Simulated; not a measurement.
**The interstitial Li_i (void) in In2O3 (R-3c) at charge 0**

How does the lattice of In2O3 (R-3c) respond to Li_i (void) at charge 0, and which states lie at the filling edge? The model is a cell of 80 host atoms with 1 Li put in.

Method: plane-wave PAW DFT, r2SCAN; relaxation and single points of a defect supercell.

## Step 1: Starting point

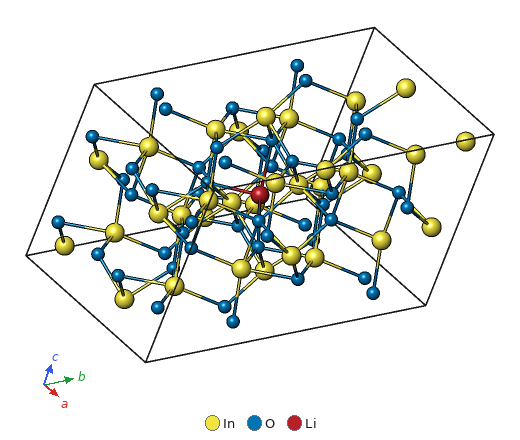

The starting structure, seen slightly off an axis (indium yellow, oxygen blue, lithium red). Bonds to atoms that aren't drawn are left out.

The cell holds 81 atoms: 32 In, 48 O and 1 Li. Cell: a = 11.607 Å, b = 11.607 Å, c = 11.607 Å, α = 56.7°, β = 56.7°, γ = 56.7°. It derives from In2O3 (space group R-3c). Nearest the centre at fractional (0.267, 0.221, 0.262): Li81 at 0.00 Å, O8 at 2.10 Å, O7 at 2.10 Å, In1 at 2.10 Å, In3 at 2.10 Å, O6 at 2.31 Å, O10 at 2.31 Å, O9 at 2.50 Å.

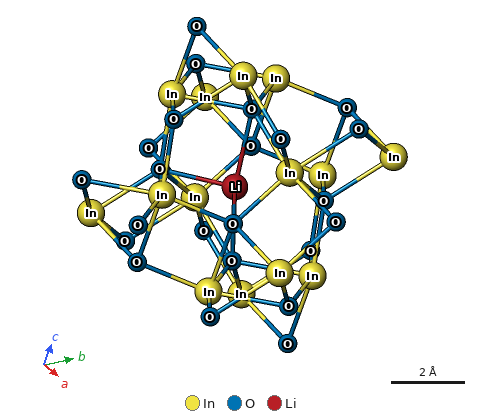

The atoms within 5 Å of the centre.

Screening for the image-charge correction: ε∞ = (5.22, 5.22, 4.98), ε0 = (12.14, 12.14, 15.15), computed on the host (DFPT, PBEsol, on the r2SCAN cell), and a cell off the functional's own equilibrium shifts the ionic part.

The cell's shortest repeat is 11.0 Å.

Spin is on, and the cell's moment is fixed at 1 μB.

## Step 2: Geometry, r2SCAN

Each atom starts 0.05 Å or so off its site in a random direction. Forces are taken at one point at (¼, ¼, ¼). The electron count is odd, so at least one spin is unpaired; this run locks the moment at 1 μB.

q0_M1.relax/input.yaml

```yaml
crystal:
  lattice:
    - [5.50869548, 3.18044685, 9.70899349]
    - [-5.50869548, 3.18044685, 9.70899349]
    - [0.0, -6.36089361, 9.70899352]
  atoms:
    - { symbol: In, position: [0.32146711, 0.32146711, 0.32146711] }
    - { symbol: In, position: [0.42853289, 0.42853289, 0.42853289] }
    - { symbol: In, position: [0.17853289, 0.17853289, 0.17853289] }
    - { symbol: In, position: [0.07146711, 0.07146711, 0.07146711] }
    - { symbol: O, position: [0.02329444, 0.375, 0.22670556] }
    - { symbol: O, position: [0.375, 0.22670556, 0.02329444] }
    - { symbol: O, position: [0.22670556, 0.02329444, 0.375] }
    - { symbol: O, position: [0.47670556, 0.125, 0.27329444] }
    - { symbol: O, position: [0.27329444, 0.47670556, 0.125] }
    - { symbol: O, position: [0.125, 0.27329444, 0.47670556] }
    - { symbol: In, position: [0.32146711, 0.32146711, 0.82146711] }
    - { symbol: In, position: [0.42853289, 0.42853289, 0.92853289] }
    - { symbol: In, position: [0.17853289, 0.17853289, 0.67853289] }
    - { symbol: In, position: [0.07146711, 0.07146711, 0.57146711] }
    - { symbol: O, position: [0.02329444, 0.375, 0.72670556] }
    - { symbol: O, position: [0.375, 0.22670556, 0.52329444] }
    - { symbol: O, position: [0.22670556, 0.02329444, 0.875] }
    - { symbol: O, position: [0.47670556, 0.125, 0.77329444] }
    - { symbol: O, position: [0.27329444, 0.47670556, 0.625] }
    - { symbol: O, position: [0.125, 0.27329444, 0.97670556] }
    - { symbol: In, position: [0.32146711, 0.82146711, 0.32146711] }
    - { symbol: In, position: [0.42853289, 0.92853289, 0.42853289] }
    - { symbol: In, position: [0.17853289, 0.67853289, 0.17853289] }
    - { symbol: In, position: [0.07146711, 0.57146711, 0.07146711] }
    - { symbol: O, position: [0.02329444, 0.875, 0.22670556] }
    - { symbol: O, position: [0.375, 0.72670556, 0.02329444] }
    - { symbol: O, position: [0.22670556, 0.52329444, 0.375] }
    - { symbol: O, position: [0.47670556, 0.625, 0.27329444] }
    - { symbol: O, position: [0.27329444, 0.97670556, 0.125] }
    - { symbol: O, position: [0.125, 0.77329444, 0.47670556] }
    - { symbol: In, position: [0.32146711, 0.82146711, 0.82146711] }
    - { symbol: In, position: [0.42853289, 0.92853289, 0.92853289] }
    - { symbol: In, position: [0.17853289, 0.67853289, 0.67853289] }
    - { symbol: In, position: [0.07146711, 0.57146711, 0.57146711] }
    - { symbol: O, position: [0.02329444, 0.875, 0.72670556] }
    - { symbol: O, position: [0.375, 0.72670556, 0.52329444] }
    - { symbol: O, position: [0.22670556, 0.52329444, 0.875] }
    - { symbol: O, position: [0.47670556, 0.625, 0.77329444] }
    - { symbol: O, position: [0.27329444, 0.97670556, 0.625] }
    - { symbol: O, position: [0.125, 0.77329444, 0.97670556] }
    - { symbol: In, position: [0.82146711, 0.32146711, 0.32146711] }
    - { symbol: In, position: [0.92853289, 0.42853289, 0.42853289] }
    - { symbol: In, position: [0.67853289, 0.17853289, 0.17853289] }
    - { symbol: In, position: [0.57146711, 0.07146711, 0.07146711] }
    - { symbol: O, position: [0.52329444, 0.375, 0.22670556] }
    - { symbol: O, position: [0.875, 0.22670556, 0.02329444] }
    - { symbol: O, position: [0.72670556, 0.02329444, 0.375] }
    - { symbol: O, position: [0.97670556, 0.125, 0.27329444] }
    - { symbol: O, position: [0.77329444, 0.47670556, 0.125] }
    - { symbol: O, position: [0.625, 0.27329444, 0.47670556] }
    - { symbol: In, position: [0.82146711, 0.32146711, 0.82146711] }
    - { symbol: In, position: [0.92853289, 0.42853289, 0.92853289] }
    - { symbol: In, position: [0.67853289, 0.17853289, 0.67853289] }
    - { symbol: In, position: [0.57146711, 0.07146711, 0.57146711] }
    - { symbol: O, position: [0.52329444, 0.375, 0.72670556] }
    - { symbol: O, position: [0.875, 0.22670556, 0.52329444] }
    - { symbol: O, position: [0.72670556, 0.02329444, 0.875] }
    - { symbol: O, position: [0.97670556, 0.125, 0.77329444] }
    - { symbol: O, position: [0.77329444, 0.47670556, 0.625] }
    - { symbol: O, position: [0.625, 0.27329444, 0.97670556] }
    - { symbol: In, position: [0.82146711, 0.82146711, 0.32146711] }
    - { symbol: In, position: [0.92853289, 0.92853289, 0.42853289] }
    - { symbol: In, position: [0.67853289, 0.67853289, 0.17853289] }
    - { symbol: In, position: [0.57146711, 0.57146711, 0.07146711] }
    - { symbol: O, position: [0.52329444, 0.875, 0.22670556] }
    - { symbol: O, position: [0.875, 0.72670556, 0.02329444] }
    - { symbol: O, position: [0.72670556, 0.52329444, 0.375] }
    - { symbol: O, position: [0.97670556, 0.625, 0.27329444] }
    - { symbol: O, position: [0.77329444, 0.97670556, 0.125] }
    - { symbol: O, position: [0.625, 0.77329444, 0.47670556] }
    - { symbol: In, position: [0.82146711, 0.82146711, 0.82146711] }
    - { symbol: In, position: [0.92853289, 0.92853289, 0.92853289] }
    - { symbol: In, position: [0.67853289, 0.67853289, 0.67853289] }
    - { symbol: In, position: [0.57146711, 0.57146711, 0.57146711] }
    - { symbol: O, position: [0.52329444, 0.875, 0.72670556] }
    - { symbol: O, position: [0.875, 0.72670556, 0.52329444] }
    - { symbol: O, position: [0.72670556, 0.52329444, 0.875] }
    - { symbol: O, position: [0.97670556, 0.625, 0.77329444] }
    - { symbol: O, position: [0.77329444, 0.97670556, 0.625] }
    - { symbol: O, position: [0.625, 0.77329444, 0.97670556] }
    - { symbol: Li, position: [0.266581, 0.22134, 0.262079] }
  host:
    repeats: [2, 2, 2]
    atoms:
      - { symbol: In, position: [0.64293421, 0.64293421, 0.64293421] }
      - { symbol: In, position: [0.85706579, 0.85706579, 0.85706579] }
      # ... 8 more atoms of the perfect host
basis:
  ecutwfc: 500
  xc_grid: 2
hamiltonian:
  xc: r2scan
  pseudopotentials: { kind: paw, paw: { folder: soft_1 } }
kpoints:
  mp_grid: { grid: [1, 1, 1], shift: [0.25, 0.25, 0.25] }
magnetization:
  spin_polarized: true
  initial_magnetization: 1
  spin_locking: { lock_magnetization: hard }
scf:
  occupations: { method: fixed }
  max_iter: 80
output:
  forces: true
  charged_corrections:
    epsilon: [5.22, 5.22, 4.98]
    static_epsilon: [12.14, 12.14, 15.15]
    defect_position: [0.266581, 0.22134, 0.262079]
relax:
  f_tol: 0.02
  max_steps: 80
  random_displacement: { amplitude: 0.05, seed: 7769 }
checkpoint:
  write: "../q0_M1.relax.run"
  compress: false
  write_wavefunctions: true
  write_every: 100000
```

Started as:

```
$ dft run input.yaml --threads 4 --pin off --max-ram 15073MiB --backend cpu --events-out ev --progress --plain --runs-dir out
```

Numbers of over 12 decimals in the logs are rounded to 6 here.

Log:

```text
[... repeated set-up lines and file paths are left out, and long positions are rounded to six places ...]
Warning: This run holds its total moment fixed (magnetization.spin_locking.lock_magnetization: hard) and mixes its density by anderson or broyden (scf.mixing.algorithm, typed or taken by auto). [...]
Engine: dft, aarch64-unknown-linux-gnu
Pseudopotentials: kind: paw
Pseudopotential: In, paw, valence charge 13, recommended cutoff 500 eV (meta_gga), soft_1/In.paw
Pseudopotential: O, paw, valence charge 6, recommended cutoff 500 eV (meta_gga), soft_1/O.paw
Pseudopotential: Li, paw, valence charge 3, recommended cutoff 500 eV (meta_gga), soft_1/Li.paw
Functional definition: r2SCAN
  parameter k0 = 0.174
  parameter k1 = 0.065
  parameter a1 = 4.9479
  exchange = r2scan_x(k0 = k0, k1 = k1, a1 = a1)
  correlation = r2scan_c
Crystal: 81 atoms, lattice volume = 1020.616 Å³
Basis set: ecut = 500 eV, 25859 PW (Γ), exchange–correlation on 180×180×180 points (8 copies of the dense FFT grid, shifted against one another)
Bands: 435, of which v1, the nominal top of the filled ones, is band 354 counted from 1 (353 counted from 0)
Symmetry: 1 space group operations
k-points: 1
Non-local potential: In, projectors of the file, l = 0: 2, l = 1: 2, l = 2: 2, l = 3: 1
Non-local potential: O, projectors of the file, l = 0: 2, l = 1: 2, l = 2: 1
Non-local potential: Li, projectors of the file, l = 0: 3, l = 1: 2, l = 2: 1
PAW form: soft (Blöchl's): semilocal exchange-correlation on the pseudo side does not see the compensation charge
PAW frozen core: In, regenerated for the run's functional (the file was generated under x = pbe(κ = 0.804, μ = 0.219515), c = pbe(β = 0.066725))
PAW frozen core: O, regenerated for the run's functional (the file was generated under x = pbe(κ = 0.804, μ = 0.219515), c = pbe(β = 0.066725))
PAW one-centre angular grid: In, 590 points (default); XC on 160 Gauss nodes
PAW one-centre angular grid: O, 302 points (default); XC on 160 Gauss nodes
PAW one-centre angular grid: Li, 302 points (default); XC on 295 of its mesh's 2161 points in the sphere
Initial density: superposition of atomic densities (chi_scale 0.1, normalization cell, long waves kept (reshape's long-wave potential 0.18 eV rms))
Starting moments: Σ|m| = 1 μB on 81 of 81 sites
Initial wavefunctions: pseudopotential atomic-orbital guess
Functional: x = r2scan, c = r2scan; τ floored in thin density (d = 2e-4 eV/Å³)
SCF iter   1: F=—  HF=-207101.604114 eV  |F-HF|=—  |Δ(HF+E_count)|=         —  Δρ=3.72e-2 (↑3.61e-2 ↓3.72e-2)  dr2=4.05e1  dr2_τ=9.22e-1  dr2_m=4.58e-3  M=1.000 μB ∫|m|=1.016 μB  β_m=1.20  ethr=3.10e-3  ⟨swp⟩=5.0  Hψ=2558  notcnv=0  defer=158
preconditioner: auto → Resta (q_TF=auto, 2.566 Å⁻¹)  ε∞=4.0  [insulator: Δε(μ)=1.708 eV  Ē_g=17.850 eV  n_scr=294 (ndim 8)  ℏωp=30.9 eV  f_vac=0.000  ε∞_Penn≈4.0]
spin=Collinear: Resta preconditioning applied to the charge; magnetization (m = ρ↑ − ρ↓) channel mixes plain (no charge-response kernel on spin).
SCF iter   2: F=—  HF=-207098.589302 eV  |F-HF|=—  |Δ(HF+E_count)|=    3.01e0  Δρ=2.58e-2 (↑2.58e-2 ↓2.57e-2)  dr2=1.94e1  dr2_τ=1.15e-1  dr2_m=7.67e-5  M=1.000 μB ∫|m|=1.064 μB  β_m=1.20  ethr=3.10e-3  ⟨swp⟩=2.0  Hψ=951  notcnv=0  defer=156  κ⁻¹=1.0e0(r=1)
SCF iter   3: F=—  HF=-207096.407752 eV  |F-HF|=—  |Δ(HF+E_count)|=    2.18e0  Δρ=8.90e-3 (↑8.80e-3 ↓8.90e-3)  dr2=2.04e0  dr2_τ=2.82e-2  dr2_m=2.85e-4  M=1.000 μB ∫|m|=1.089 μB  β_m=1.20  ethr=2.74e-3  ⟨swp⟩=2.5  Hψ=1336  notcnv=0  defer=157  κ⁻¹=7.8e-2(r=2)
SCF iter   4: F=—  HF=-207096.212039 eV  |F-HF|=—  |Δ(HF+E_count)|=   1.96e-1  Δρ=4.27e-3 (↑4.27e-3 ↓4.27e-3)  dr2=3.89e-1  dr2_τ=8.92e-3  dr2_m=4.94e-5  M=1.000 μB ∫|m|=1.087 μB  β_m=1.20  ethr=2.89e-4  ⟨swp⟩=3.5  Hψ=1428  notcnv=0  defer=159  κ⁻¹=6.0e-3(r=3)
SCF iter   5: F=—  HF=-207096.313645 eV  |F-HF|=—  |Δ(HF+E_count)|=   1.02e-1  Δρ=1.15e-3 (↑1.15e-3 ↓1.04e-3)  dr2=4.34e-2  dr2_τ=4.30e-4  dr2_m=1.12e-4  M=1.000 μB ∫|m|=1.081 μB  β_m=1.20  ethr=5.50e-5  ⟨swp⟩=2.5  Hψ=1171  notcnv=0  defer=159  κ⁻¹=2.7e-4(r=4)
SCF iter   6: F=—  HF=-207096.325720 eV  |F-HF|=—  |Δ(HF+E_count)|=   1.21e-2  Δρ=6.99e-4 (↑5.90e-4 ↓6.99e-4)  dr2=1.01e-2  dr2_τ=1.29e-4  dr2_m=1.17e-4  M=1.000 μB ∫|m|=1.087 μB  β_m=1.20  ethr=6.13e-6  ⟨swp⟩=2.0  Hψ=1011  notcnv=0  defer=159  κ⁻¹=1.9e-4(r=5)
SCF iter   7: F=—  HF=-207096.326686 eV  |F-HF|=—  |Δ(HF+E_count)|=   9.66e-4  Δρ=2.66e-4 (↑2.65e-4 ↓2.66e-4)  dr2=2.07e-3  dr2_τ=2.78e-5  dr2_m=5.23e-6  M=1.000 μB ∫|m|=1.085 μB  β_m=1.20  ethr=1.42e-6  ⟨swp⟩=2.0  Hψ=1331  notcnv=0  defer=159  κ⁻¹=3.7e-5(r=6)
SCF iter   8: F=—  HF=-207096.328028 eV  |F-HF|=—  |Δ(HF+E_count)|=   1.34e-3  Δρ=1.06e-4 (↑1.06e-4 ↓9.21e-5)  dr2=3.29e-4  dr2_τ=6.65e-6  dr2_m=5.41e-6  M=1.000 μB ∫|m|=1.084 μB  β_m=1.20  ethr=2.93e-7  ⟨swp⟩=2.0  Hψ=1402  notcnv=0  defer=155  κ⁻¹=1.2e-5(r=7)
SCF iter   9: F=—  HF=-207096.328268 eV  |F-HF|=—  |Δ(HF+E_count)|=   2.40e-4  Δρ=4.57e-5 (↑4.44e-5 ↓4.57e-5)  dr2=5.00e-5  dr2_τ=1.36e-6  dr2_m=1.55e-7  M=1.000 μB ∫|m|=1.084 μB  β_m=1.20  ethr=4.66e-8  ⟨swp⟩=2.0  Hψ=1320  notcnv=0  defer=159  κ⁻¹=1.4e-6(r=8)
SCF iter  10: F=—  HF=-207096.328272 eV  |F-HF|=—  |Δ(HF+E_count)|=   4.03e-6  Δρ=2.17e-5 (↑2.17e-5 ↓2.11e-5)  dr2=1.07e-5  dr2_τ=2.75e-7  dr2_m=4.67e-8  M=1.000 μB ∫|m|=1.084 μB  β_m=1.20  ethr=1.41e-9  ⟨swp⟩=3.0  Hψ=2291  notcnv=0  κ⁻¹=5.3e-7(r=8)
SCF iter  11: F=-207096.328261 eV  HF=-207096.328260 eV  |F-HF|=1.38e-6  |Δ(HF+E_count)|=   1.20e-5  Δρ=9.43e-6 (↑9.42e-6 ↓9.43e-6)  dr2=2.55e-6  dr2_τ=3.93e-8  dr2_m=7.86e-9  M=1.000 μB ∫|m|=1.084 μB  ethr=1.41e-9  ⟨swp⟩=3.0  Hψ=2194  notcnv=0
SCF 1 converged in 11 iterations: F = -207096.328261 eV  dr2 = 2.55e-6
  greatest PAW one-centre occupation: 0.999 electrons in one spin orbital (limit 2), on the Li atom at site 80 (counted from 0), in its partial waves of l = 0
relax step   1: F+E_penalty+E_count = -207096.32826149 eV  Δ(F+E_penalty+E_count) = +0.000e0 eV  max|allowed force component| = 5.615e0 eV/Å  Δτ_max = 0.0000 Å  (11 SCF iters, dr2 threshold 1.00e-5 eV, accepted)
[...]
relax step   2: F+E_penalty+E_count = -207098.78661284 eV  Δ(F+E_penalty+E_count) = -2.458e0 eV  max|allowed force component| = 1.281e0 eV/Å  Δτ_max = 0.1956 Å  (9 SCF iters, dr2 threshold 1.00e-4 eV, accepted)
relax step   3: F+E_penalty+E_count = -207099.18505989 eV  Δ(F+E_penalty+E_count) = -3.984e-1 eV  max|allowed force component| = 5.112e-1 eV/Å  Δτ_max = 0.1012 Å  (8 SCF iters, dr2 threshold 1.00e-4 eV, accepted)
relax step   4: F+E_penalty+E_count = -207099.26952406 eV  Δ(F+E_penalty+E_count) = -8.446e-2 eV  max|allowed force component| = 7.432e-2 eV/Å  Δτ_max = 0.0636 Å  (8 SCF iters, dr2 threshold 1.63e-5 eV, accepted)
relax step   5: F+E_penalty+E_count = -207099.27455758 eV  Δ(F+E_penalty+E_count) = -5.034e-3 eV  max|allowed force component| = 4.689e-2 eV/Å  Δτ_max = 0.1063 Å  (10 SCF iters, accepted)
[...]
relax step   6: F+E_penalty+E_count = -207099.27498603 eV  Δ(F+E_penalty+E_count) = -4.284e-4 eV  max|allowed force component| = 9.689e-3 eV/Å  Δτ_max = 0.0119 Å  (7 SCF iters, accepted)
NSCF: frozen V_eff on 1 k-points
the band table was solved once a step of the walk had ended and its energy, with any forces and stress, was formed, with the checks that follow a solve (3351 applications of the Hamiltonian). They found nothing against the state; [...]
iter 1 solved again at ethr=1.09e-11 eV; its pass at ethr=3.10e-3 eV (dr2=7.67e-8 eV) is discarded
SCF iter   1: F=—  HF=-207099.274986 eV  |F-HF|=—  |Δ(HF+E_count)|=         —  Δρ=1.81e-6 (↑1.81e-6 ↓1.75e-6)  dr2=7.66e-8  dr2_τ=1.65e-9  dr2_m=3.54e-10  M=1.000 μB ∫|m|=1.083 μB  β_m=1.20  ethr=1.09e-11  ⟨swp⟩=1.0  Hψ=2420  notcnv=0
SCF iter   2: F=-207099.274986 eV  HF=-207099.274986 eV  |F-HF|=5.82e-8  |Δ(HF+E_count)|=   5.82e-8  Δρ=1.36e-6 (↑1.35e-6 ↓1.36e-6)  dr2=4.75e-8  dr2_τ=9.17e-10  dr2_m=1.20e-11  M=1.000 μB ∫|m|=1.083 μB  ethr=1.08e-11  ⟨swp⟩=2.0  Hψ=1585  notcnv=0
SCF 7 converged in 2 iterations: F = -207099.274986 eV  dr2 = 4.75e-8
NSCF: frozen V_eff on 1 k-points
the band table was solved once a step of the walk had ended and its energy, with any forces and stress, was formed, with the checks that follow a solve (2402 applications of the Hamiltonian). They found nothing against the state; [...]
SCF converged after 2 iterations
Stability not checked: this state was not tested for a lower state beside it, because the mixer in use, unlike msr1, does not test its closes by its own steps (another_mixer; see scf.mixing.algorithm and scf.lower_state_search)
Magnetization: 1.0000 μB (354.0000 up, 353.0000 down)
Absolute magnetization: 1.0523 μB (∫|ρ↑−ρ↓|, with the PAW one-centre terms)
Spin contamination: 0.0001 ħ² per cell (⟨S²⟩ above its minimum at these occupations)
Per-site moments (μB) at R_I (Å): [(0.00398563, 0.889019), (0.00434288, 0.867073), (0.00398565, 0.889026), [... 78 left out ...]
Free energy (F): -207099.274986 eV
Harris-Foulkes:  -207099.274986 eV  (|F-HF|=5.82e-8)
Internal energy: -207099.274986 eV  (E = F + TS)
E sigma→0 (E₀):  -207099.274986 eV
Fermi energy:    10.751182 (↑ 10.751182, ↓ 8.522141) eV
--- Per-component energies (eV) ---
  E_band       = -235.954451
  E_kinetic    = 15232.601454
  E_local      = -45013.436445  (includes V_loc(G=0)·N_el)
  E_nonlocal   = 13040.141483
  E_hartree    = 17730.260313
  E_xc         = -7579.968348
  E_vxc        = -7871.680475  (∫ρ·V_xc dr)
  E_paw        = -143637.034078  (= ΣΔE_a)
  E_vpaw       = -11591.346031  (= ΣTr[D̂ρ^β])
  E_aug_tail   = 0.009280  (compensation charges beyond the density's cutoff)
  E_vtau       = 507.235691  (kinetic-family band-sum trace: ∫τ·v_τ [+ j·A + Jᵃ·Aᵃ] dr)
  E_ewald      = -56901.213058
  E_core_change = 29.364413  (= ΣΔE_core)
  E_smearing   = -0.000000  (= −TS)
  E_closure    = -0.000000  (closes the sum)
  Σ components = -207099.274986   (vs F -207099.274986, Δ=0.00e0)
--- Forces (eV/Å), atoms counted from 1 ---
  atom   1  In     0.00032994     0.00070748     0.00966827
  atom   2  In     0.00019050     0.00040623     0.00123307
  atom   3  In     0.00051163    -0.00024123    -0.00826055
  [... 1 atom left out ...]
  atom   5  O      0.00012530     0.00127477    -0.00025421
  atom   6  O      0.00143604     0.00102263    -0.00057528
  atom   7  O      0.00001257    -0.00061726    -0.00051847
  atom   8  O      0.00186943    -0.00047568     0.00067203
  atom   9  O      0.00080328    -0.00000624    -0.00071313
  atom  10  O     -0.00082262     0.00005184     0.00094893
  [... 11 atoms left out ...]
  atom  22  In     0.00277434    -0.00128309    -0.00089627
  [... 58 atoms left out ...]
  atom  81  Li    -0.00176523     0.00040678    -0.00092429
  max |Σ_I F_I| component: 2.54e-4 eV/Å
--- Band table (eV) ---
  k-point 0 ↑: bands = ["-36.2821", "-9.9195", "-9.6401", "-9.6129", [... 427 left out ...] "19.9485", "19.9486", "20.0686", "20.0687"]
  k-point 0 ↓: bands = ["-36.2790", "-9.9042", "-9.6248", "-9.5980", [... 427 left out ...] "19.9800", "19.9800", "20.1012", "20.1013"]
--- Relaxed structure (6 steps of the walk, 6 accepted, 0 SCFs on fresh bases) ---
  F+E_penalty+E_count = -207099.27498603 eV   max|allowed force component| = 9.689e-3 eV/Å
  atoms:
    - { symbol: In, position: [0.332610, 0.331327, 0.332573] }
    - { symbol: In, position: [0.434879, 0.433428, 0.434750] }
    - { symbol: In, position: [0.167936, 0.166652, 0.167902] }
    [... 1 atom left out ...]
    - { symbol: O, position: [0.036681, 0.362849, 0.226448] }
    - { symbol: O, position: [0.364294, 0.225042, 0.036714] }
    - { symbol: O, position: [0.226568, 0.035347, 0.364139] }
    - { symbol: O, position: [0.463852, 0.135001, 0.274077] }
    - { symbol: O, position: [0.274220, 0.462561, 0.136266] }
    - { symbol: O, position: [0.136456, 0.272661, 0.463865] }
    [... 11 atoms left out ...]
    - { symbol: In, position: [0.430923, 0.929309, 0.427022] }
    [... 58 atoms left out ...]
    - { symbol: Li, position: [0.251073, 0.248014, 0.250420] }
```

The job ended after 11 min (4 threads of Arm Neoverse V1, shared host; peak memory 6.7 GiB).

(Part 1 of 2 ends here.)

[Logs are printed without paths, hosts, clocks, repeated set-up lines and the standing remarks that a program may print on its own settings, such as how far it seeks lower states.]

[Hosts, paths, dates, database ids (printed as entryN), source tags and the programs' standing remarks are cut or masked in the printed files.]

[A defect's name tells the site on which it was built; relaxed atoms can leave that site.]

[For some hosts the program warned that the k-mesh of the response run may be too coarse for force constants and the static dielectric constant; such warnings are not shown here.]
